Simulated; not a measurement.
# YPO4 (I4_1/amd): the host for defect calculations, part 3 of 3

Aim: the runs on the perfect crystal YPO4 (I4_1/amd) that a defect calculation needs first.

Plane-wave PAW DFT, LDA; single point of the host's primitive cell on a dense mesh (the session's first sound run).

So far: Set-up; Primitive cell on a dense mesh; Self-consistent run; Defect free supercell relaxed from its symmetric sites.

## (5) Defect free supercell relaxed from displaced atoms

This step: plane-wave PAW DFT, LDA; relaxation of the defect-free supercell from random displacements, a test of the host's stability.

pristine.rattled/input.yaml, as its differences from pristine.symmetric/input.yaml of step 4:

```diff
@@ -212,6 +212,6 @@
   f_tol: 0.01
-  max_steps: 60
-  escape_saddle: false
+  max_steps: 120
+  random_displacement: { amplitude: 0.08, seed: 57 }
 checkpoint:
-  write: "../pristine.symmetric.run"
+  write: "../pristine.rattled.run"
   compress: false
```

On the command line:

```sh
$ dft run input.yaml --threads 4 --pin off --max-ram 15073MiB --backend cpu --events-out ev --progress --plain --runs-dir out
```

Numbers of over 12 decimals in the logs are rounded to 6 here.

Log:

```text
[...]
Crystal: 192 atoms, lattice volume = 2213.004 Å³
Basis set: ecut = 420 eV, 43207 PW (Γ), exchange–correlation on 192×192×160 points (8 copies of the dense FFT grid, shifted against one another)
Bands: 832, of which v1, the nominal top of the filled ones, is band 640 counted from 1 (639 counted from 0)
Symmetry: 1 space group operations
k-points: 1
[...]
SCF iter   1: F=—  HF=-214427.932856 eV  |F-HF|=—  |Δ(HF+E_count)|=         —  Δρ=1.54e-2  dr2=4.42e0  ethr=1.77e-3  ⟨swp⟩=7.0  Hψ=4163  notcnv=0  defer=59
[...]
SCF iter   8: F=-214426.690374 eV  HF=-214426.690374 eV  |F-HF|=3.78e-10  |Δ(HF+E_count)|=   1.52e-6  Δρ=5.47e-6  dr2=5.51e-7  ethr=1.95e-10  ⟨swp⟩=5.0  Hψ=2499  notcnv=0
SCF 1 converged in 8 iterations: F = -214426.690374 eV  dr2 = 5.51e-7
[...]
relax step   1: F+E_penalty+E_count = -214426.69037405 eV  Δ(F+E_penalty+E_count) = +0.000e0 eV  max|allowed force component| = 7.960e0 eV/Å  Δτ_max = 0.0000 Å  (8 SCF iters, dr2 threshold 2.50e-6 eV, accepted)
[... the SCF cycles and remarks between the steps are left out from here to the last step ...]
relax step   2: F+E_penalty+E_count = -214438.95288334 eV  Δ(F+E_penalty+E_count) = -1.226e1 eV  max|allowed force component| = 4.565e0 eV/Å  Δτ_max = 0.1661 Å  (7 SCF iters, dr2 threshold 1.00e-4 eV, accepted)
relax step   3: F+E_penalty+E_count = -214444.86205742 eV  Δ(F+E_penalty+E_count) = -5.909e0 eV  max|allowed force component| = 1.225e-1 eV/Å  Δτ_max = 0.1032 Å  (7 SCF iters, dr2 threshold 1.00e-4 eV, accepted)
relax step   4: F+E_penalty+E_count = -214444.87866360 eV  Δ(F+E_penalty+E_count) = -1.661e-2 eV  max|allowed force component| = 5.024e-3 eV/Å  Δτ_max = 0.0170 Å  (6 SCF iters, dr2 threshold 9.37e-7 eV, accepted)
[...]
SCF iter   2: F=-214444.878664 eV  HF=-214444.878664 eV  |F-HF|=8.38e-9  |Δ(HF+E_count)|=   1.15e-7  Δρ=1.80e-6  dr2=8.02e-8  ethr=7.81e-12  ⟨swp⟩=3.0  Hψ=2667  notcnv=0
SCF 5 converged in 2 iterations: F = -214444.878664 eV  dr2 = 8.02e-8
relax step   5: F+E_penalty+E_count = -214444.87866389 eV  Δ(F+E_penalty+E_count) = -2.851e-7 eV  max|allowed force component| = 5.039e-3 eV/Å  Δτ_max = 0.0000 Å  (2 SCF iters, accepted)
SCF converged after 2 iterations
Free energy (F): -214444.878664 eV
[...]
Internal energy: -214444.878664 eV  (E = F + TS)
E sigma→0 (E₀):  -214444.878664 eV
Fermi energy:    9.871909 eV
[...]
--- Forces (eV/Å), atoms counted from 1 ---
  atom   1  Y     -0.00132659    -0.00157954    -0.00042450
  atom   2  Y      0.00136633    -0.00073436     0.00050972
  atom   3  Y      0.00142805     0.00107702    -0.00029780
  atom   4  Y     -0.00035288    -0.00100708    -0.00029956
  atom   5  P      0.00104466     0.00013905     0.00202726
  atom   6  P     -0.00096562    -0.00087097    -0.00276205
  atom   7  P     -0.00237681    -0.00260856     0.00015510
  atom   8  P      0.00071027     0.00134704    -0.00108829
  atom   9  O     -0.00029037    -0.00071037    -0.00040914
  atom  10  O     -0.00009461    -0.00017078    -0.00039221
  atom  11  O     -0.00088024    -0.00020349    -0.00040271
  atom  12  O     -0.00125753     0.00155356     0.00112527
  atom  13  O     -0.00042032    -0.00029041     0.00037841
  atom  14  O     -0.00105784    -0.00066482    -0.00100653
  atom  15  O      0.00018487     0.00096496    -0.00007180
  atom  16  O     -0.00026845     0.00044345     0.00064483
  atom  17  O      0.00062438    -0.00046432     0.00049245
  atom  18  O      0.00004466    -0.00010476     0.00013885
  atom  19  O     -0.00148733    -0.00147272    -0.00014496
  atom  20  O      0.00052100     0.00009728     0.00110385
  atom  21  O     -0.00089607     0.00148913     0.00014869
  atom  22  O      0.00140006    -0.00175634    -0.00014915
  atom  23  O     -0.00006572     0.00052666     0.00001900
  atom  24  O      0.00070479    -0.00064863    -0.00009583
  atom  25  Y      0.00093718     0.00065065     0.00090468
  atom  26  Y      0.00119434    -0.00028661     0.00088526
  atom  27  Y      0.00086505     0.00098533    -0.00048559
  atom  28  Y     -0.00048431    -0.00096132    -0.00056442
  atom  29  P      0.00024215     0.00075854    -0.00016161
  atom  30  P     -0.00337675    -0.00070860     0.00192661
  atom  31  P      0.00054800    -0.00033691    -0.00034665
  atom  32  P     -0.00104443    -0.00127348    -0.00202518
  atom  33  O      0.00033340    -0.00172338    -0.00058111
  atom  34  O     -0.00115908    -0.00146338    -0.00012685
  atom  35  O      0.00076018    -0.00069683    -0.00142277
  atom  36  O      0.00097844     0.00080987    -0.00028854
  atom  37  O      0.00127411    -0.00017427    -0.00041910
  atom  38  O     -0.00038406    -0.00070796     0.00224890
  atom  39  O      0.00040751     0.00125090    -0.00104736
  atom  40  O      0.00155234    -0.00113860     0.00033902
[...]
atom 181  O     -0.00111535    -0.00057150     0.00013565
  atom 182  O      0.00042511    -0.00024752     0.00048890
  atom 183  O      0.00124877    -0.00079099     0.00061242
  atom 184  O     -0.00065409     0.00006908     0.00003936
  atom 185  O     -0.00203159     0.00123354    -0.00033718
  atom 186  O     -0.00039517    -0.00103659     0.00016530
  atom 187  O     -0.00081738     0.00031798     0.00187180
  atom 188  O      0.00039869    -0.00002151     0.00035599
  atom 189  O     -0.00117984    -0.00140381     0.00224523
  atom 190  O     -0.00133501     0.00058571    -0.00065155
  atom 191  O      0.00035974     0.00026121     0.00006175
  atom 192  O     -0.00155777     0.00043807    -0.00001678
  max |Σ_I F_I| component: 1.66e-4 eV/Å
--- Relaxed structure (5 steps of the walk, 5 accepted, 0 SCFs on fresh bases) ---
  F+E_penalty+E_count = -214444.87866389 eV   max|allowed force component| = 5.039e-3 eV/Å
  atoms:
    - { symbol: Y, position: [-1.5369758017918408e-5, -0.000275, 0.000319] }
    - { symbol: Y, position: [0.249940, 0.249798, 0.250310] }
    - { symbol: Y, position: [-6.94109975925581e-5, 0.249723, 0.125319] }
    - { symbol: Y, position: [0.249970, -0.000214, 0.375332] }
    - { symbol: P, position: [-3.040903702435764e-5, 0.249704, 0.375318] }
    - { symbol: P, position: [0.249988, -0.000224, 0.125329] }
    - { symbol: P, position: [-1.6969486660135055e-5, -0.000274, 0.250319] }
    - { symbol: P, position: [0.249924, 0.249789, 0.000316] }
    - { symbol: O, position: [-9.22292164948285e-5, 0.411590, 0.169806] }
    - { symbol: O, position: [0.250006, 0.161645, 0.419819] }
    - { symbol: O, position: [0.088096, 0.249713, 0.294806] }
    - { symbol: O, position: [0.338120, -0.000268, 0.044820] }
    - { symbol: O, position: [0.161850, -0.000205, 0.044827] }
    - { symbol: O, position: [0.411822, 0.249743, 0.294815] }
    - { symbol: O, position: [-3.227145672801463e-5, 0.087856, 0.169815] }
    - { symbol: O, position: [0.249903, 0.337915, 0.419808] }
    - { symbol: O, position: [0.161788, 0.249748, 0.080812] }
    - { symbol: O, position: [0.411830, -0.000320, 0.330833] }
    - { symbol: O, position: [-1.6326053415096703e-5, 0.337842, 0.455816] }
    - { symbol: O, position: [0.250002, 0.087920, 0.205814] }
    - { symbol: O, position: [-1.440517422902329e-5, 0.161562, 0.455811] }
    - { symbol: O, position: [0.249804, 0.411668, 0.205812] }
    - { symbol: O, position: [0.088121, -0.000274, 0.330813] }
    - { symbol: O, position: [0.338062, 0.249842, 0.080816] }
    - { symbol: Y, position: [-2.9310977248490883e-5, -0.000312, 0.500315] }
    - { symbol: Y, position: [0.249928, 0.249781, 0.750308] }
    - { symbol: Y, position: [-5.284903693725426e-5, 0.249690, 0.625321] }
    - { symbol: Y, position: [0.249973, -0.000220, 0.875334] }
    - { symbol: P, position: [-7.067665060717894e-5, 0.249725, 0.875321] }
    - { symbol: P, position: [0.249966, -0.000239, 0.625331] }
    - { symbol: P, position: [-3.365998857360543e-5, -0.000310, 0.750322] }
    - { symbol: P, position: [0.249955, 0.249784, 0.500316] }
    - { symbol: O, position: [-0.000144, 0.411566, 0.669814] }
    - { symbol: O, position: [0.249987, 0.161653, 0.919819] }
    - { symbol: O, position: [0.088065, 0.249718, 0.794822] }
    - { symbol: O, position: [0.338098, -0.000278, 0.544831] }
    - { symbol: O, position: [0.161827, -0.000207, 0.544834] }
    - { symbol: O, position: [0.411800, 0.249723, 0.794789] }
    - { symbol: O, position: [-6.981546214974935e-5, 0.087825, 0.669824] }
    - { symbol: O, position: [0.249866, 0.337923, 0.919808] }
    - { symbol: O, position: [0.161819, 0.249706, 0.580816] }
    - { symbol: O, position: [0.411836, -0.000333, 0.830849] }
    - { symbol: O, position: [-4.951812836937746e-5, 0.337868, 0.955810] }
    - { symbol: O, position: [0.249991, 0.087896, 0.705835] }
    - { symbol: O, position: [-7.275961064760084e-5, 0.161596, 0.955829] }
    - { symbol: O, position: [0.249829, 0.411648, 0.705800] }
    - { symbol: O, position: [0.088101, -0.000261, 0.830827] }
    - { symbol: O, position: [0.338087, 0.249847, 0.580818] }
    - { symbol: Y, position: [-0.000128, 0.499718, 0.000301] }
    - { symbol: Y, position: [0.249950, 0.749785, 0.250334] }
    - { symbol: Y, position: [-5.817525369447962e-5, 0.749722, 0.125325] }
    - { symbol: Y, position: [0.249847, 0.499800, 0.375303] }
    - { symbol: P, position: [-5.1373531925178815e-5, 0.749691, 0.375326] }
    - { symbol: P, position: [0.249873, 0.499802, 0.125310] }
    - { symbol: P, position: [-0.000143, 0.499731, 0.250298] }
    - { symbol: P, position: [0.249941, 0.749776, 0.000334] }
    - { symbol: O, position: [-2.8457355518312034e-5, 0.911584, 0.169825] }
    - { symbol: O, position: [0.249946, 0.661652, 0.419825] }
    - { symbol: O, position: [0.088083, 0.749692, 0.294828] }
    - { symbol: O, position: [0.338010, 0.499736, 0.044817] }
    - { symbol: O, position: [0.161737, 0.499858, 0.044804] }
    - { symbol: O, position: [0.411814, 0.749726, 0.294829] }
    - { symbol: O, position: [-0.000183, 0.587861, 0.169795] }
    - { symbol: O, position: [0.249914, 0.837916, 0.419843] }
[...]
- { symbol: Y, position: [-0.000161, 0.499706, 0.500301] }
    - { symbol: Y, position: [0.249937, 0.749775, 0.750340] }
    - { symbol: Y, position: [-5.5337443912838646e-5, 0.749688, 0.625332] }
    - { symbol: Y, position: [0.249865, 0.499781, 0.875301] }
    - { symbol: P, position: [-6.387353251078197e-5, 0.749705, 0.875334] }
    - { symbol: P, position: [0.249850, 0.499781, 0.625298] }
    - { symbol: P, position: [-0.000147, 0.499707, 0.750302] }
    - { symbol: P, position: [0.249937, 0.749778, 0.500340] }
[...]
- { symbol: Y, position: [0.499977, -0.000320, 0.000325] }
    - { symbol: Y, position: [0.749956, 0.249716, 0.250300] }
    - { symbol: Y, position: [0.499943, 0.249687, 0.125308] }
    - { symbol: Y, position: [0.749973, -0.000279, 0.375304] }
    - { symbol: P, position: [0.499964, 0.249689, 0.375302] }
    - { symbol: P, position: [0.749985, -0.000291, 0.125315] }
    - { symbol: P, position: [0.499958, -0.000313, 0.250322] }
    - { symbol: P, position: [0.749934, 0.249747, 0.000293] }
[...]
- { symbol: Y, position: [0.499962, -0.000305, 0.500317] }
    - { symbol: Y, position: [0.749932, 0.249713, 0.750286] }
    - { symbol: Y, position: [0.499947, 0.249687, 0.625300] }
    - { symbol: Y, position: [0.749973, -0.000260, 0.875307] }
    - { symbol: P, position: [0.499927, 0.249685, 0.875303] }
    - { symbol: P, position: [0.749977, -0.000290, 0.625303] }
    - { symbol: P, position: [0.499955, -0.000307, 0.750323] }
    - { symbol: P, position: [0.749971, 0.249713, 0.500290] }
[...]
- { symbol: Y, position: [0.499879, 0.499673, 0.000298] }
    - { symbol: Y, position: [0.749944, 0.749723, 0.250316] }
    - { symbol: Y, position: [0.499943, 0.749682, 0.125318] }
    - { symbol: Y, position: [0.749851, 0.499723, 0.375292] }
    - { symbol: P, position: [0.499960, 0.749689, 0.375318] }
    - { symbol: P, position: [0.749861, 0.499717, 0.125285] }
    - { symbol: P, position: [0.499867, 0.499688, 0.250305] }
    - { symbol: P, position: [0.749940, 0.749751, 0.000320] }
[...]
- { symbol: Y, position: [0.499852, 0.499688, 0.500304] }
    - { symbol: Y, position: [0.749949, 0.749730, 0.750319] }
    - { symbol: Y, position: [0.499945, 0.749694, 0.625326] }
    - { symbol: Y, position: [0.749863, 0.499737, 0.875291] }
    - { symbol: P, position: [0.499958, 0.749671, 0.875316] }
    - { symbol: P, position: [0.749865, 0.499722, 0.625303] }
    - { symbol: P, position: [0.499857, 0.499696, 0.750298] }
    - { symbol: P, position: [0.749951, 0.749713, 0.500315] }
[...]
- { symbol: O, position: [0.661729, 0.499718, 0.544804] }
    - { symbol: O, position: [0.911801, 0.749717, 0.794831] }
    - { symbol: O, position: [0.499854, 0.587832, 0.669797] }
    - { symbol: O, position: [0.749949, 0.837876, 0.919806] }
    - { symbol: O, position: [0.661823, 0.749714, 0.580823] }
    - { symbol: O, position: [0.911728, 0.499722, 0.830815] }
    - { symbol: O, position: [0.499979, 0.837816, 0.955800] }
    - { symbol: O, position: [0.749860, 0.587854, 0.705810] }
    - { symbol: O, position: [0.499976, 0.661542, 0.955815] }
    - { symbol: O, position: [0.749987, 0.911580, 0.705812] }
    - { symbol: O, position: [0.587998, 0.499680, 0.830785] }
    - { symbol: O, position: [0.838092, 0.749689, 0.580810] }
```

Wall time 4.2 min (4 threads of Arm Neoverse V1, shared host); peak memory 4.1 GiB; 16 min of CPU time.

Relaxation path:

```
step  energy less that of the first step (eV)  largest force component (eV/Å)
   1                                   0.0000                          7.9596
   2                                 -12.2625                          4.5653
   3                                 -18.1717                          0.1225
   4                                 -18.1883                          0.0050
   5                                 -18.1883                          0.0050
```

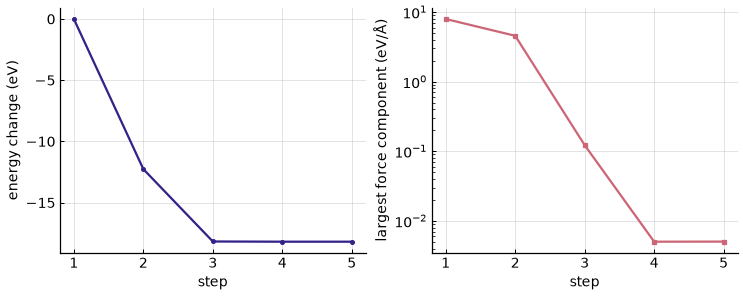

Energy and largest force along the relaxation.

The relaxation ends 95 meV an atom lower than the displaced start, with a largest force component of 0.0050 eV/Å.

## (6) Outcome

```
supercell relaxed in its symmetry less the displaced and relaxed one : 0.000 eV
energy an atom at the zone centre alone less that on the dense mesh  : 0.001 eV
```

In words: Step 5: The energy fell by 18.188 eV from the randomly displaced start; the atoms end within 0.005 Å of the sites as typed, once the mean shift is taken out. The displaced cell ends within 0.01 eV of the symmetric one relaxed in its symmetry, so no lower structure shows in this supercell. All at zero temperature.

[Logs are printed without paths, hosts, clocks, repeated set-up lines and the standing remarks that a program may print on its own settings, such as how far it seeks lower states.]

[Hosts, paths, dates, database ids (printed as entryN), source tags and the programs' standing remarks are cut or masked in the printed files.]

[Runs of the host that timed out are not shown.]

[For some hosts the program warned that the k-mesh of the response run may be too coarse for force constants and the static dielectric constant; such warnings are not always shown.]
